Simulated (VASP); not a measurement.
Run report: CoSi, band-structure run (part 1 of 2)

System: CoSi (P2₁3, 8 atoms in the cell).
Method: Kohn-Sham DFT of a periodic cell, PBE, VASP PAW PBE potentials, minimal, spin-polarised (VASP 6.6.1).

The structure derives from an entry of the Crystallography Open Database.

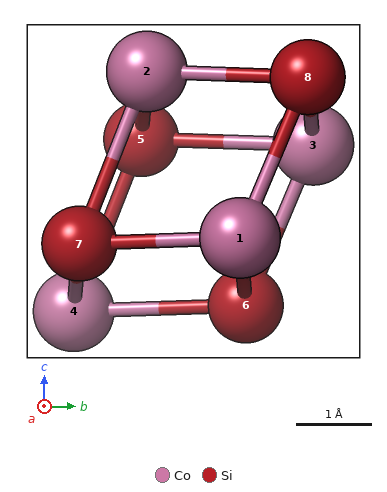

The input geometry (ball-and-stick view of the cell of the calculation, along the a axis; atoms are numbered from 1 in the order of the input).

**INCAR**
```
PREC = Accurate
ENCUT = 500
EDIFF = 1E-6
ISMEAR = -1
SIGMA = 0.05
LREAL = False
LASPH = True
NELM = 120
ALGO = Fast
ISIF = 2
LWAVE = False
LCHARG = False
ISPIN = 2
MAGMOM = 2 2 2 2 0 0 0 0
LORBIT = 11
LMAXMIX = 4
GGA = PE
NBANDS = 40
```

**KPOINTS**
```
regular mesh
0
Gamma
  6 6 6
```

**KPOINTS_OPT**
```
path GXMGRX,MR
20
line-mode
reciprocal
 0.0000000000  0.0000000000  0.0000000000  G
 0.0000000000  0.5000000000  0.0000000000  X

 0.0000000000  0.5000000000  0.0000000000  X
 0.5000000000  0.5000000000  0.0000000000  M

 0.5000000000  0.5000000000  0.0000000000  M
 0.0000000000  0.0000000000  0.0000000000  G

 0.0000000000  0.0000000000  0.0000000000  G
 0.5000000000  0.5000000000  0.5000000000  R

 0.5000000000  0.5000000000  0.5000000000  R
 0.0000000000  0.5000000000  0.0000000000  X

 0.5000000000  0.5000000000  0.0000000000  M
 0.5000000000  0.5000000000  0.5000000000  R
```

**POSCAR**
```
CoSi
1.0
    4.4380000000      0.0000000000      0.0000000000
    0.0000000000      4.4380000000      0.0000000000
    0.0000000000      0.0000000000      4.4380000000
Co Si
4 4
Direct
    0.8600000000      0.6400000000      0.3600000000
    0.6400000000      0.3600000000      0.8600000000
    0.3600000000      0.8600000000      0.6400000000
    0.1400000000      0.1400000000      0.1400000000
    0.1570000000      0.3430000000      0.6570000000
    0.3430000000      0.6570000000      0.1570000000
    0.6570000000      0.1570000000      0.3430000000
    0.8430000000      0.8430000000      0.8430000000
```

Launch command:
```bash
cat potpaw_PBE.64/Co/POTCAR potpaw_PBE.64/Si/POTCAR > POTCAR
mpirun -np 1 vasp_std > vasp.out
```

**OSZICAR**
```
N       E                     dE             d eps       ncg     rms          rms(c)
DAV:   1     0.344287400091E+03    0.34429E+03   -0.20988E+04  3840   0.144E+03
DAV:   2    -0.308251851067E+02   -0.37511E+03   -0.35242E+03  3856   0.329E+02
DAV:   3    -0.584137512613E+02   -0.27589E+02   -0.25966E+02  4512   0.106E+02
DAV:   4    -0.592701019658E+02   -0.85635E+00   -0.85241E+00  4624   0.175E+01
DAV:   5    -0.593022694716E+02   -0.32168E-01   -0.32159E-01  4920   0.315E+00    0.301E+01
RMM:   6    -0.670103591696E+02   -0.77081E+01   -0.89209E+01  4246   0.778E+01    0.309E+01
RMM:   7    -0.546835973210E+02    0.12327E+02   -0.29799E+01  3840   0.473E+01    0.710E+00
RMM:   8    -0.547521986217E+02   -0.68601E-01   -0.57362E-01  4281   0.362E+00    0.221E+00
RMM:   9    -0.547367716893E+02    0.15427E-01   -0.14740E-01  4431   0.190E+00    0.135E+00
RMM:  10    -0.547329627152E+02    0.38090E-02   -0.36068E-02  4843   0.105E+00    0.595E-01
[... 41 further cycles ...]
DAV:   9     0.103128689851E+05   -0.48702E-06     2896
       N       E                     dE             ncg
DAV:   1     0.196601467404E+05   -0.18122E+05     3840
DAV:   2     0.109479488897E+05   -0.87122E+04     3840
DAV:   3     0.103519125461E+05   -0.59604E+03     4600
DAV:   4     0.103358492086E+05   -0.16063E+02     4528
DAV:   5     0.103352616365E+05   -0.58757E+00     5136
DAV:   6     0.103352369833E+05   -0.24653E-01     5312
DAV:   7     0.103352366899E+05   -0.29345E-03     5144
DAV:   8     0.103352366840E+05   -0.59190E-05     3896
DAV:   9     0.103352366835E+05   -0.44522E-06     2728
```

**Parts of OUTCAR**
```
PREC = Accurate
   ENCUT = 500
   EDIFF = 1E-6
   ISMEAR = -1
   LREAL = False
   LASPH = True
   NELM = 120
   ISIF = 2
   ISPIN = 2
   LORBIT = 11
   GGA = PE

 ion  position               nearest neighbor table
   1  0.860  0.640  0.360-   5 2.28   6 2.33   7 2.33   8 2.33   7 2.47   8 2.47   6 2.47   2 2.72
                             2 2.72   4 2.72   4 2.72   3 2.72   3 2.72
   2  0.640  0.360  0.860-   6 2.28   5 2.33   7 2.33   8 2.33   5 2.47   7 2.47   8 2.47   1 2.72
                             1 2.72   3 2.72   3 2.72   4 2.72   4 2.72
   3  0.360  0.860  0.640-   7 2.28   6 2.33   5 2.33   8 2.33   6 2.47   5 2.47   8 2.47   4 2.72
                             2 2.72   2 2.72   4 2.72   1 2.72   1 2.72
   4  0.140  0.140  0.140-   8 2.28   6 2.33   7 2.33   5 2.33   6 2.47   5 2.47   7 2.47   1 2.72
                             3 2.72   3 2.72   1 2.72   2 2.72   2 2.72
   5  0.157  0.343  0.657-   1 2.28   2 2.33   3 2.33   4 2.33   3 2.47   4 2.47   2 2.47   8 2.75
                             6 2.75   6 2.75   8 2.75   7 2.75   7 2.75
   6  0.343  0.657  0.157-   2 2.28   1 2.33   3 2.33   4 2.33   1 2.47   3 2.47   4 2.47   8 2.75
                             5 2.75   5 2.75   7 2.75   7 2.75   8 2.75
   7  0.657  0.157  0.343-   3 2.28   2 2.33   1 2.33   4 2.33   2 2.47   1 2.47   4 2.47   8 2.75
                             8 2.75   5 2.75   6 2.75   6 2.75   5 2.75
   8  0.843  0.843  0.843-   4 2.28   2 2.33   3 2.33   1 2.33   2 2.47   1 2.47   3 2.47   5 2.75
                             6 2.75   7 2.75   7 2.75   5 2.75   6 2.75

  LATTYP: Found a simple cubic cell.
 ALAT       =     4.4380000000

  Lattice vectors:

 A1 = (   4.4380000000,   0.0000000000,   0.0000000000)
 A2 = (   0.0000000000,   4.4380000000,   0.0000000000)
 A3 = (   0.0000000000,   0.0000000000,   4.4380000000)

Analysis of symmetry for initial positions (statically):
=====================================================================
 Subroutine PRICEL returns:
 Original cell was already a primitive cell.

 Routine SETGRP: Setting up the symmetry group for a
 simple cubic supercell.

 Subroutine GETGRP returns: Found 12 space group operations
 (whereof  3 operations were pure point group operations)
 out of a pool of 48 trial point group operations.

The static configuration has the point symmetry C_3 .
 The point group associated with its full space group is T   .

Analysis of symmetry for dynamics (positions and initial velocities):
=====================================================================
 Subroutine PRICEL returns:
 Original cell was already a primitive cell.

 Routine SETGRP: Setting up the symmetry group for a
 simple cubic supercell.

 Subroutine GETGRP returns: Found 12 space group operations
 (whereof  3 operations were pure point group operations)
 out of a pool of 48 trial point group operations.

The dynamic configuration has the point symmetry C_3 .
 The point group associated with its full space group is T   .

Analysis of structural, dynamic, and magnetic symmetry:
=====================================================================
 Subroutine PRICEL returns:
 Original cell was already a primitive cell.

 Routine SETGRP: Setting up the symmetry group for a
 simple cubic supercell.

 Subroutine GETGRP returns: Found 12 space group operations
 (whereof  3 operations were pure point group operations)
 out of a pool of 48 trial point group operations.

The overall configuration has the point symmetry C_3 .
 The point group associated with its full space group is T   .

 Subroutine INISYM returns: Found 12 space group operations
 (whereof  3 operations are pure point group operations),
 and found     1 'primitive' translations

----------------------------------------------------------------------------------------

                                     Primitive cell

  volume of cell :      87.4102

  direct lattice vectors                    reciprocal lattice vectors
     4.438000000  0.000000000  0.000000000     0.225326724  0.000000000  0.000000000
     0.000000000  4.438000000  0.000000000     0.000000000  0.225326724  0.000000000
     0.000000000  0.000000000  4.438000000     0.000000000  0.000000000  0.225326724

  length of vectors
     4.438000000  4.438000000  4.438000000     0.225326724  0.225326724  0.225326724

  position of ions in fractional coordinates (direct lattice)
     0.860000000  0.640000000  0.360000000
     0.640000000  0.360000000  0.860000000
     0.360000000  0.860000000  0.640000000
     0.140000000  0.140000000  0.140000000
     0.157000000  0.343000000  0.657000000
     0.343000000  0.657000000  0.157000000
     0.657000000  0.157000000  0.343000000
     0.843000000  0.843000000  0.843000000

  ion indices of the primitive-cell ions
   primitive index   ion index
                 1           1
                 2           2
                 3           3
                 4           4
                 5           5
                 6           6
                 7           7
                 8           8

----------------------------------------------------------------------------------------

 KPOINTS: regular mesh

Automatic generation of k-mesh.
 Grid dimensions read from file:
 generate k-points for:    6    6    6

 Generating k-lattice:

  Cartesian coordinates                     Fractional coordinates (reciprocal lattice)
     0.037554454  0.000000000  0.000000000     0.166666667  0.000000000  0.000000000
     0.000000000  0.037554454  0.000000000     0.000000000  0.166666667  0.000000000
     0.000000000  0.000000000  0.037554454     0.000000000  0.000000000  0.166666667

  Length of vectors
     0.037554454  0.037554454  0.037554454

  Shift w.r.t. Gamma in fractional coordinates (k-lattice)
     0.000000000  0.000000000  0.000000000

 Subroutine IBZKPT returns following result:
 ===========================================

 Found     24 irreducible k-points:

 Following reciprocal coordinates:
            Coordinates               Weight
  0.000000  0.000000  0.000000      1.000000
  0.166667  0.000000  0.000000      6.000000
  0.333333  0.000000  0.000000      6.000000
  0.500000  0.000000  0.000000      3.000000
  0.166667  0.166667  0.000000     12.000000
  0.333333  0.166667  0.000000     12.000000
 -0.166667  0.333333  0.000000     12.000000
  0.500000  0.166667  0.000000      6.000000
 -0.166667  0.500000  0.000000      6.000000
  0.333333  0.333333  0.000000     12.000000
  0.500000  0.333333  0.000000      6.000000
 -0.333333  0.500000  0.000000      6.000000
  0.500000  0.500000  0.000000      3.000000
  0.166667  0.166667  0.166667      8.000000
  0.333333  0.166667  0.166667     24.000000
  0.500000  0.166667  0.166667     12.000000
  0.333333  0.333333  0.166667     24.000000
  0.500000  0.333333  0.166667     12.000000
 -0.333333  0.500000  0.166667     12.000000
  0.500000  0.500000  0.166667      6.000000
  0.333333  0.333333  0.333333      8.000000
  0.500000  0.333333  0.333333     12.000000
  0.500000  0.500000  0.333333      6.000000
  0.500000  0.500000  0.500000      1.000000
   k-points           NKPTS =     24   k-points in BZ     NKDIM =     24   number of bands    NBANDS=     40
   number of dos      NEDOS =    301   number of ions     NIONS =      8
   total plane-waves  NPLWV =  32768
   dimension x,y,z NGX =    32 NGY =   32 NGZ =   32
   dimension x,y,z NGXF=    64 NGYF=   64 NGZF=   64
   ions per type =               4   4
   NGX,Y,Z   is equivalent  to a cutoff of  11.99, 11.99, 11.99 a.u.
   NGXF,Y,Z  is equivalent  to a cutoff of  23.97, 23.97, 23.97 a.u.
 SYSTEM =  unknown system
   PREC   = accura    normal or accurate (medium, high low for compatibility)
   ISTART =      0    job   : 0-new  1-cont  2-samecut
   ICHARG =      2    charge: 1-file 2-atom 10-const
   ISPIN  =      2    spin polarized calculation?
   LNONCOLLINEAR =      F non collinear calculations
   LSORBIT =      F    spin-orbit coupling
   LASPH  =      T    aspherical Exc in radial PAW
   ENCUT  =  500.0 eV  36.75 Ry    6.06 a.u.   8.09  8.09  8.09*2*pi/ulx,y,z
   NELM   =    120;   NELMIN=  2; NELMDL= -5     # of ELM steps
   EDIFF  = 0.1E-05   stopping-criterion for ELM
   LREAL  =      F    real-space projection
   EDIFFG = 0.1E-04   stopping-criterion for IOM
   NSW    =      0    number of steps for IOM
   IBRION =     -1    ionic relax: 0-MD 1-quasi-New 2-CG
   NFREE  =      0    steps in history (QN), initial steepest desc. (CG)
   ISIF   =      2    stress and relaxation
   ISYM   =      2    0-nonsym 1-usesym 2-fastsym
   POTIM  = 0.5000    time-step for ionic-motion
   TEBEG  =    0.0;   TEEND  =   0.0 temperature during run
   PSTRESS=    0.0 pullay stress
   NELECT =      52.0000    total number of electrons
   NUPDOWN=      -1.0000    fix difference up-down
   EMIN   =  10.00;   EMAX   =-10.00  energy-range for DOS
   EFERMI =   0.00;   METHOD = LEGACY
   ISMEAR =    -1;   SIGMA  =   0.05  broadening in eV -4-tet -1-fermi 0-gaus
   EFERMI_NEDOS =   21; number of points for ismear=-14 and -15
   IALGO  =     68    algorithm
   IMIX   =      4    mixing-type and parameters
     AMIX     =   0.40;   BMIX     =  1.00
     AMIX_MAG =   1.60;   BMIX_MAG =  1.00
  volume/ion in A,a.u.               =      10.93        73.73
  Fermi-wavevector in a.u.,A,eV,Ry     =   1.376856  2.601881 25.793021  1.895734
  Thomas-Fermi vector in A             =   2.502063
   LORBIT       =     11    0 simple, 1 ext, 2 COOP (PROOUT), +10 PAW based schemes
   GGA     = PE    functional components
   LHFCALC =     F    Hartree Fock is set to
   AEXX    =    0.0000 exact exchange contribution
   IVDW    =     0    specifies the selected vdW correction
   LEPSILON=     F    determine dielectric tensor
   LRPA    =     F    only Hartree local field effects (RPA)
 spin polarized calculation
 RMM-DIIS sequential band-by-band and
  energy-cutoff  :      500.00
  volume of cell :       87.41
 maximum number of plane-waves:      2272
   NGX = 17   NGY = 17   NGZ = 17

 number of electron      52.0000045 magnetization       0.0004811

 number of electron      52.0000045 magnetization      -0.0007172

 Free energy of the ion-electron system (eV)
  ---------------------------------------------------
  ext. energy  EPLUGINS =         0.00000000
  ---------------------------------------------------
  free energy    TOTEN  =       -54.73232151 eV

  energy without entropy =      -54.71774541  energy(sigma->0) =      -54.72503346

 E-fermi :  12.0907     XC(G=0): -12.8397     alpha+bet :-19.7775

 val. band max:       12.0396313075   @ k =   0.0000   0.0000   0.0000
 cond. band min:      12.1343111455   @ k =   0.5000   0.5000   0.3333
 fundamental gap:      0.0946798380
 Fermi energy:        12.0906935983

 spin component 1

 k-point     1 :       0.0000    0.0000    0.0000
  band No.  band energies     occupation
      1      -1.5954      1.00000
      2       3.8864      1.00000
      3       3.8864      1.00000
      4       3.8864      1.00000
      5       6.5958      1.00000
      6       6.5958      1.00000
      7       6.5958      1.00000
      8       8.3037      1.00000
      9       8.3037      1.00000
     10       8.3037      1.00000
     11       8.8558      1.00000
     12       8.9684      1.00000
     13       8.9684      1.00000
     14       9.2948      1.00000
     15       9.2948      1.00000
     16       9.2948      1.00000
     17       9.7313      1.00000
     18       9.7313      1.00000
     19       9.7313      1.00000
     20      11.1492      1.00000
     21      11.1492      1.00000
     22      11.1492      1.00000
     23      11.2808      1.00000
     24      11.2808      1.00000
     25      12.0396      0.73522
     26      12.0396      0.73522
     27      12.0396      0.73522
     28      14.5116      0.00000
     29      14.5116      0.00000
     30      14.5116      0.00000
     31      14.9771      0.00000
     32      14.9771      0.00000
     33      15.5873      0.00000
     34      15.5873      0.00000
     35      15.5873      0.00000
     36      17.0044      0.00000
     37      18.1374      0.00000
     38      18.1374      0.00000

 k-point     2 :       0.1667    0.0000    0.0000
  band No.  band energies     occupation
      1      -1.3897      1.00000
      2       2.7790      1.00000
      3       4.0163      1.00000
      4       4.6207      1.00000
      5       6.0592      1.00000
      6       6.7161      1.00000
      7       7.3222      1.00000
      8       7.5881      1.00000
      9       7.9059      1.00000
     10       8.6865      1.00000
     11       9.0047      1.00000
     12       9.0071      1.00000
     13       9.2060      1.00000
     14       9.2477      1.00000
     15       9.3202      1.00000
     16       9.3318      1.00000
     17       9.6311      1.00000
     18       9.7000      1.00000
     19      10.0010      1.00000
     20      10.9371      1.00000
     21      11.0118      1.00000
     22      11.2315      1.00000
     23      11.2823      1.00000
     24      11.3644      1.00000
     25      11.8037      0.99680
     26      11.9640      0.92646
     27      12.4789      0.00042
     28      13.8772      0.00000
     29      14.0095      0.00000
     30      14.2971      0.00000
     31      14.4611      0.00000
     32      15.3541      0.00000
     33      15.8663      0.00000
     34      15.9211      0.00000
     35      16.2614      0.00000
     36      17.3134      0.00000
     37      17.6356      0.00000
     38      18.8641      0.00000

 k-point     3 :       0.3333    0.0000    0.0000
  band No.  band energies     occupation
      1      -0.7837      1.00000
      2       1.4338      1.00000
      3       4.3865      1.00000
      4       5.1289      1.00000
      5       5.8954      1.00000
      6       6.8453      1.00000
      7       6.9366      1.00000
      8       7.3269      1.00000
      9       8.1559      1.00000
     10       8.3313      1.00000
     11       8.9818      1.00000
     12       9.1227      1.00000
     13       9.2759      1.00000
     14       9.3236      1.00000
     15       9.3908      1.00000
     16       9.4413      1.00000
     17       9.5944      1.00000
     18       9.9193      1.00000
     19      10.0949      1.00000
     20      10.5870      1.00000
     21      10.9651      1.00000
     22      11.1182      1.00000
     23      11.3097      1.00000
     24      11.3950      1.00000
     25      11.6586      0.99982
     26      11.7635      0.99856
     27      12.9159      0.00000
     28      13.4238      0.00000
     29      13.5487      0.00000
     30      13.7356      0.00000
     31      14.9161      0.00000
     32      15.8365      0.00000
     33      16.2290      0.00000
     34      16.3247      0.00000
     35      16.8498      0.00000
     36      17.6314      0.00000
     37      17.7392      0.00000
     38      18.0432      0.00000
```
